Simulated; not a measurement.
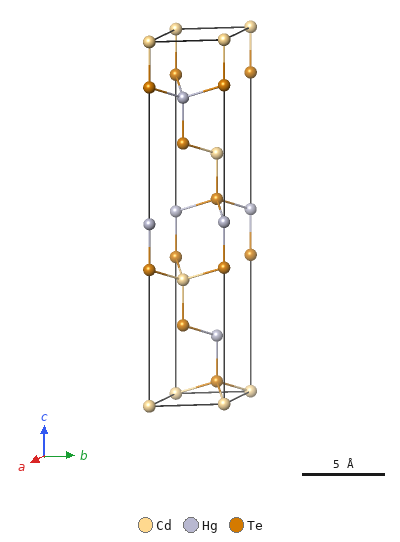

**Figure 1.** The structure (ball-and-stick view of the cell 3 times as large as that of the calculation, set on its symmetry axes, seen slightly off an axis). An atom can appear more than once, as a periodic image.

**Run report: CdHgTe2, single-point calculation**

System: CdHgTe2 (4 atoms in the cell).
Method: DFT, PBE, plane waves, PAW, no spin polarisation.

The structure derives from a Materials Project entry.

The input
```yaml
crystal:
  lattice:
    - [2.324845118755, 1.342249955171, 7.575433580987]
    - [-2.324845118755, 1.342249955171, 7.575433580987]
    - [-1.651443309526e-34, -2.684499910242, 7.575433581004]
  atoms:
    - { symbol: Cd, position: [0.999704612277, 0.999704612277, 0.999704612277] }
    - { symbol: Hg, position: [0.5000197206153, 0.5000197206153, 0.5000197206153] }
    - { symbol: Te, position: [0.124737101912, 0.124737101912, 0.124737101912] }
    - { symbol: Te, position: [0.6255385651957, 0.6255385651957, 0.6255385651957] }
basis:
  ecutwfc: 420
  ecutrho_ratio: 4
  xc_grid: 4
kpoints:
  mp_grid: { grid: [6, 6, 6] }
hamiltonian:
  xc: pbe
scf:
  occupations: { method: gaussian, width: 0.05 }
output:
  forces: true
  stress: true
  write_density: true
  write_potential: true
  elf: true
  volumetric_format: npy
```

Machine: 4 threads of Arm Neoverse V1, 24 GiB of memory available, shared host.

Launched with:
```bash
dft run input.yaml --threads 4 --pin off --max-ram 8192MiB --backend cpu --events-out ev --progress --plain --runs-dir out
```

The program's output
```
basis.fft_grid_basis auto: the FFT boxes are laid along the combinations [[1, -1, 0], [0, 1, 0], [0, -1, 1]] of the cell's own vectors, 4.650, 8.037 and 4.650 Å long. The dense box has 32×54×32 points. Along the cell's own vectors, as sized, it would have 54×54×54, 2.85 times as many. Of the 6 symmetry operations that the crystal satisfies within crystal.symmetry.tolerance (time reversal apart; of a slab, those that keep its plane) the dense box along the cell's own vectors carries 6, and the one as laid loses 4 of those. basis.fft_grid_basis: typed keeps the cell's own vectors: state it where this run's energies or levels are differenced outside the engine with another run's, or held beside a run that keeps those vectors. Those combinations have planes normal to reciprocal vector 3, as the cell's own vectors have. Each planar average written beside output.write_density, output.write_potential has a row for each plane of the box: 32. The volumetric files lie along those combinations, not along the cell's own vectors: a cube or XSF file states them, and fields.json those of NumPy files.
Engine: dft, aarch64-unknown-linux-gnu
Pseudopotentials: kind: paw
Pseudopotential: Cd, paw, valence charge 20, recommended cutoff 420 eV (normal), Cd.paw
Pseudopotential: Hg, paw, valence charge 20, recommended cutoff 420 eV (normal), Hg.paw
Pseudopotential: Te, paw, valence charge 16, recommended cutoff 420 eV (normal), Te.paw
Functional definition: PBE
  parameter kappa = 0.804
  parameter beta = 0.06672455060314922
  exchange = pbe_x(kappa = kappa, mu = beta*pi^2/3)
  correlation = pbe_c(beta = beta)
Crystal: 4 atoms, lattice volume = 141.836 Å³
Basis set: ecut = 420 eV, 2791 PW (Γ), FFT grids on a1−a2, a2, −a2+a3, exchange–correlation on 128×216×128 points (64 copies of the dense FFT grid, shifted against one another)
Bands: 44, of which v1, the nominal top of the filled ones, is band 36 counted from 1 (35 counted from 0)
Symmetry: 6 space group operations
Space group: R3m (ITA 160), of the structure as read, at distance tolerance 5.2e-5 Å
k-points: 32 of 216 (time reversal used)
Non-local potential: Cd, projectors of the file, l = 0: 3, l = 1: 2, l = 2: 2, l = 3: 1
Non-local potential: Hg, projectors of the file, l = 0: 3, l = 1: 2, l = 2: 2, l = 3: 1
Non-local potential: Te, projectors of the file, l = 0: 2, l = 1: 2, l = 2: 2, l = 3: 2
PAW form: soft (Blöchl's): semilocal exchange-correlation on the pseudo side does not see the compensation charge
PAW one-centre angular grid: Cd, 590 points (default); XC on 64 Gauss nodes
PAW one-centre angular grid: Hg, 590 points (default); XC on 64 Gauss nodes
PAW one-centre angular grid: Te, 590 points (default); XC on 64 Gauss nodes
Initial density: superposition of atomic densities (neutral atoms: chi_scale 0, normalization atom), corrected by the library's trained network
Initial wavefunctions: pseudopotential atomic-orbital guess
Functional: x = pbe(κ = 0.804, μ = 0.2195149727645171), c = pbe(β = 0.06672455060314922)
SCF iter   1: F=—  HF=-36029.054056 eV  |F-HF|=—  |Δ(HF+E_count)|=         —  Δρ=1.21e-3  dr2=5.01e-3  ethr=1.77e-3  ⟨swp⟩=7.4  Hψ=5691  notcnv=0  defer=14
preconditioner: auto → Resta (q_TF=auto, 2.437 Å⁻¹)  ε∞=4.0  [insulator: Δε(μ)=0.571 eV  Ē_g=10.812 eV  σ=0.050 eV  W_gap=0.66  n_scr=28 (ndim 8)  ℏωp=18.7 eV  f_vac=0.199  D(μ)=0.32/eV (n_scr^D=0)  ε∞_Penn≈4.0]
SCF iter   2: F=—  HF=-36029.053997 eV  |F-HF|=—  |Δ(HF+E_count)|=   5.93e-5  Δρ=7.38e-4  dr2=1.77e-3  ethr=6.96e-6  ⟨swp⟩=2.0  Hψ=2268  notcnv=0  defer=52
SCF iter   3: F=—  HF=-36029.054040 eV  |F-HF|=—  |Δ(HF+E_count)|=   4.26e-5  Δρ=3.27e-4  dr2=1.27e-4  ethr=2.46e-6  ⟨swp⟩=2.0  Hψ=1993  notcnv=0  defer=52
SCF iter   4: F=—  HF=-36029.054052 eV  |F-HF|=—  |Δ(HF+E_count)|=   1.26e-5  Δρ=1.15e-4  dr2=3.07e-5  ethr=1.77e-7  ⟨swp⟩=2.0  Hψ=2354  notcnv=0  defer=52
SCF iter   5: F=—  HF=-36029.054086 eV  |F-HF|=—  |Δ(HF+E_count)|=   3.33e-5  Δρ=5.18e-5  dr2=5.76e-6  ethr=4.26e-8  ⟨swp⟩=2.0  Hψ=1852  notcnv=0  defer=52
SCF iter   6: F=—  HF=-36029.054094 eV  |F-HF|=—  |Δ(HF+E_count)|=   8.22e-6  Δρ=1.72e-5  dr2=4.22e-7  ethr=8.00e-9  ⟨swp⟩=2.0  Hψ=2414  notcnv=0  defer=52
SCF iter   7: F=-36029.054094 eV  HF=-36029.054094 eV  |F-HF|=6.62e-8  |Δ(HF+E_count)|=   5.49e-7  Δρ=6.52e-6  dr2=5.41e-8  ethr=1.39e-10  ⟨swp⟩=15.4  Hψ=10976  notcnv=0
SCF 1 converged in 7 iterations: F = -36029.054094 eV  dr2 = 5.41e-8
  greatest PAW one-centre occupation: 1.000 electrons in one spin orbital (limit 2), on the Hg atom at site 1 (counted from 0), in its partial waves of l = 0
SCF converged after 7 iterations
Free energy (F): -36029.054094 eV
Harris-Foulkes:  -36029.054094 eV  (|F-HF|=6.62e-8)
Internal energy: -36029.053698 eV  (E = F + TS)
E sigma→0 (E₀):  -36029.053896 eV
Entropy (-TS):   -0.000396 eV (-0.099 meV/atom)
Fermi energy:    7.460286 eV
--- Per-component energies (eV) ---
  E_band       = -1598.513745
  E_kinetic    = 1468.457637
  E_local      = -10418.760560  (includes V_loc(G=0)·N_el)
  E_nonlocal   = -514.516200
  E_hartree    = 5149.526410
  E_xc         = -644.977499
  E_vxc        = -691.165149  (∫ρ·V_xc dr)
  E_paw        = -23352.637579  (= ΣΔE_a)
  E_vpaw       = -1741.589073  (= ΣTr[D̂ρ^β])
  E_aug_tail   = 0.000522  (compensation charges beyond the density's cutoff)
  E_ewald      = -7716.146430
  E_smearing   = -0.000396  (= −TS)
  E_closure    = 0.000000  (closes the sum)
  Σ components = -36029.054094   (vs F -36029.054094, Δ=0.00e0)
--- Forces (eV/Å), atoms counted from 1 ---
  atom   1  Cd     0.00000000    -0.00000000    -0.00115143
  atom   2  Hg     0.00000000     0.00000000     0.00000636
  atom   3  Te     0.00000000     0.00000000     0.00017561
  atom   4  Te     0.00000000     0.00000000     0.00098118
  max |Σ_I F_I| component: 1.17e-5 eV/Å
--- Stress (GPa, compression-positive) ---
        1.124839      -0.000000       0.000000
       -0.000000       1.124839      -0.000000
        0.000000      -0.000000       1.098795
  P = ⅓ Tr σ = 1.1162 GPa (11.162 kbar)
--- Band table (eV; the first three rows and the last of 32) ---
  k-point 0: bands = ["-107.0601", "-94.7983", "-55.8619", "-55.8594", "-55.8594", "-55.5182", "-55.5182", "-55.5167", "-28.9001", "-28.9001", "-28.8791", "-28.8791", "-28.8780", "-28.7883", "-28.7781", "-28.7781", "-28.7604", "-28.7604", "-3.8806", "-3.4196", "-0.8935", "-0.8935", "-0.7055", "-0.6945", "-0.6945", "0.6402", "0.6402", "1.0030", "1.0306", "1.0306", "2.7353", "6.5881", "6.5881", "7.2311", "7.4323", "7.4474", "7.4474", "8.7816", "11.9051", "11.9051", "11.9261", "12.5747", "12.5747", "14.3235"]
  k-point 1: bands = ["-107.0601", "-94.7983", "-55.8619", "-55.8594", "-55.8594", "-55.5182", "-55.5182", "-55.5167", "-28.9002", "-28.9000", "-28.8791", "-28.8790", "-28.8779", "-28.7883", "-28.7781", "-28.7781", "-28.7604", "-28.7603", "-3.7799", "-3.3804", "-0.8732", "-0.8572", "-0.7135", "-0.6931", "-0.6629", "0.6748", "0.6783", "0.9822", "1.0315", "1.0601", "2.8455", "5.5984", "5.6484", "6.3816", "7.0663", "7.1028", "8.7959", "9.7591", "11.4488", "12.1571", "12.4343", "12.4535", "13.1261", "14.1725"]
  k-point 2: bands = ["-107.0601", "-94.7983", "-55.8619", "-55.8594", "-55.8594", "-55.5183", "-55.5182", "-55.5167", "-28.9003", "-28.8999", "-28.8792", "-28.8790", "-28.8778", "-28.7882", "-28.7782", "-28.7781", "-28.7604", "-28.7601", "-3.5510", "-3.3209", "-0.8359", "-0.7899", "-0.7176", "-0.6856", "-0.5628", "0.7483", "0.7764", "0.9778", "1.0451", "1.1437", "2.8421", "4.1344", "4.8654", "6.0477", "6.2789", "6.4213", "9.5899", "10.2168", "11.3412", "12.2069", "13.0970", "13.4056", "14.1050", "14.2617"]
  k-point 31: bands = ["-107.0601", "-94.7983", "-55.8619", "-55.8594", "-55.8594", "-55.5182", "-55.5182", "-55.5167", "-28.9001", "-28.9001", "-28.8791", "-28.8791", "-28.8780", "-28.7883", "-28.7781", "-28.7781", "-28.7604", "-28.7604", "-3.7331", "-3.5744", "-0.8923", "-0.8923", "-0.7566", "-0.6934", "-0.6934", "0.6362", "0.6362", "0.7694", "1.0296", "1.0296", "4.1196", "4.8762", "6.8236", "6.8236", "7.1316", "7.1316", "8.4622", "9.1260", "12.3883", "12.3883", "12.3907", "12.5445", "12.5445", "12.6332"]
```

File rho_z.tsv
```
# z_ang	rho[e/angstrom^3]
# format = dft-planar-average/11
# lattice	2.324845119	1.342249955	7.575433581
# lattice	-2.324845119	1.342249955	7.575433581
# lattice	-0.000000000	-2.684499910	7.575433581
# sites	4
# site	48	-0.000000000	0.000000000	22.719587673
# site	80	-0.000000000	0.000000000	11.363598548
# site	52	-0.000000000	0.000000000	2.834812892
# site	52	-0.000000000	0.000000000	14.216177559
0.000000	7.780824e-1
0.251157	8.174071e-1
0.502314	8.049138e-1
0.753471	7.483921e-1
1.004628	6.608424e-1
1.255785	5.557794e-1
1.506942	4.461915e-1
1.758099	3.459409e-1
2.009256	2.689253e-1
2.260413	2.286003e-1
2.511570	2.335859e-1
2.762727	2.800823e-1
3.013884	3.556229e-1
3.265040	4.469785e-1
3.516197	5.422167e-1
3.767354	6.320175e-1
4.018511	7.077597e-1
4.269668	7.591554e-1
4.520825	7.765943e-1
4.771982	7.532328e-1
5.023139	6.876402e-1
5.274296	5.874339e-1
5.525453	4.700165e-1
5.776610	3.582820e-1
6.027767	2.714126e-1
6.278924	2.211293e-1
6.530081	2.143679e-1
6.781238	2.526254e-1
7.032395	3.322711e-1
7.283552	4.444153e-1
7.534709	5.716191e-1
7.785866	6.905901e-1
```

File v_z.tsv
```
# z_ang	v_es[eV]	v_tot[eV]
# format = dft-planar-average/11
# xc	pbe
# density_cutoff_ev	1680
# datasets	Cd=:simpson_from_first_knot:soft	Hg=:simpson_from_first_knot:soft	Te=:simpson_from_first_knot:soft
# lattice	2.324845119	1.342249955	7.575433581
# lattice	-2.324845119	1.342249955	7.575433581
# lattice	-0.000000000	-2.684499910	7.575433581
# sites	4
# site	48	-0.000000000	0.000000000	22.719587673
# site	80	-0.000000000	0.000000000	11.363598548
# site	52	-0.000000000	0.000000000	2.834812892
# site	52	-0.000000000	0.000000000	14.216177559
0.000000	6.240326e0	-2.541422e0
0.251157	6.628946e0	-2.199994e0
0.502314	7.180185e0	-1.622099e0
0.753471	7.724978e0	-9.888226e-1
1.004628	8.108814e0	-4.741076e-1
1.255785	8.260913e0	-1.674723e-1
1.506942	8.211725e0	-5.416426e-2
1.758099	8.042661e0	-8.377136e-2
2.009256	7.793524e0	-2.518531e-1
2.260413	7.442294e0	-6.008257e-1
2.511570	7.040952e0	-1.083218e0
2.762727	6.656366e0	-1.609041e0
3.013884	6.223837e0	-2.209465e0
3.265040	5.707460e0	-2.899415e0
3.516197	5.246919e0	-3.525130e0
3.767354	5.034512e0	-3.885485e0
4.018511	5.139835e0	-3.893470e0
4.269668	5.532094e0	-3.552518e0
4.520825	6.115813e0	-2.945149e0
4.771982	6.754997e0	-2.210314e0
5.023139	7.316573e0	-1.495035e0
5.274296	7.717024e0	-9.039402e-1
5.525453	7.931784e0	-4.823380e-1
5.776610	7.964704e0	-2.548394e-1
6.027767	7.815923e0	-2.559484e-1
6.278924	7.562272e0	-4.380920e-1
6.530081	7.354548e0	-6.639619e-1
6.781238	7.220702e0	-8.861099e-1
7.032395	7.022216e0	-1.208290e0
7.283552	6.674073e0	-1.697923e0
7.534709	6.304065e0	-2.218890e0
7.785866	6.125759e0	-2.543262e0
```

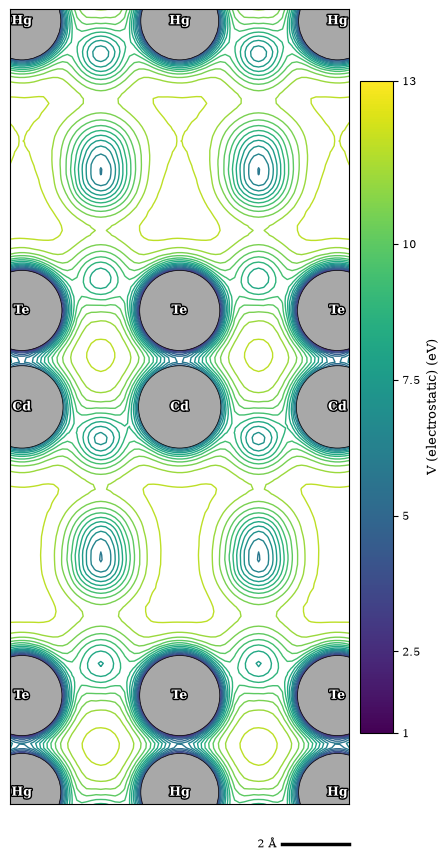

**Figure 2.** Electrostatic potential energy of an electron on the (010) plane of the conventional cell. Grey discs, where drawn, cover atomic cores. The section cuts through Cd, Hg and Te sites. Outside the cores the potential energy rises away from the atoms and is highest about 2.8 Å from the nearest atoms; outside the discs it spans about 10 eV, and its zero is arbitrary. Core electrons are frozen (PAW), so the fields are smoothed inside the atomic spheres.

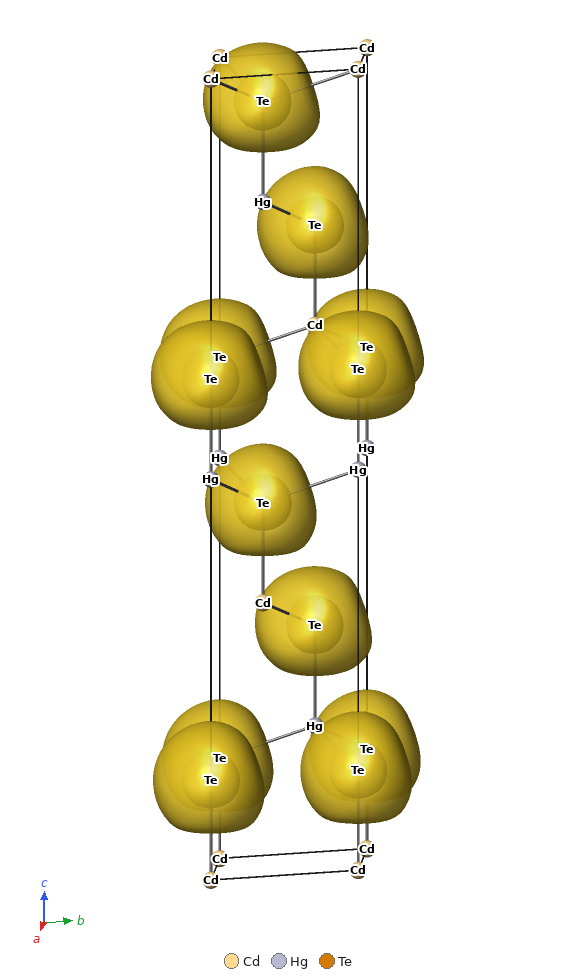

**Figure 3.** Isosurface of the ELF at 0.45 (yellow), seen at an oblique angle. Only the valence region is drawn (cores and ρ < 0.01 e/Å³ removed). Sticks mark near contacts. The outline is the cell set on symmetry axes. Along the contacts the grid gives the following. Cd–Te (2.84 Å): the ELF is about 0.50 at the midpoint. Hg–Te (2.85 Å): the ELF peaks at about 0.60 in the valence shell of Te, 1.2 Å from its nucleus, and drops to about 0.25 between the two atoms.

Key numbers

| quantity | value |
| --- | --- |
| outcome | converged |
| space group (tolerance 0.01 Å) | R3m (160) |
| electrons treated | 72 |
| free energy | −36029.0541 eV |
| Fermi energy | 7.460 eV |
| pressure | 1.12 GPa |
| largest force (length of the vector) | 0.001 eV/Å |
| wall time | 8.1 s (CPU time 31 s) |
| peak memory | 0.64 GiB |

Remarks

Settings chosen away from the usual ones: basis.xc_grid = 4. Spin–orbit coupling is left out, which matters for Hg.
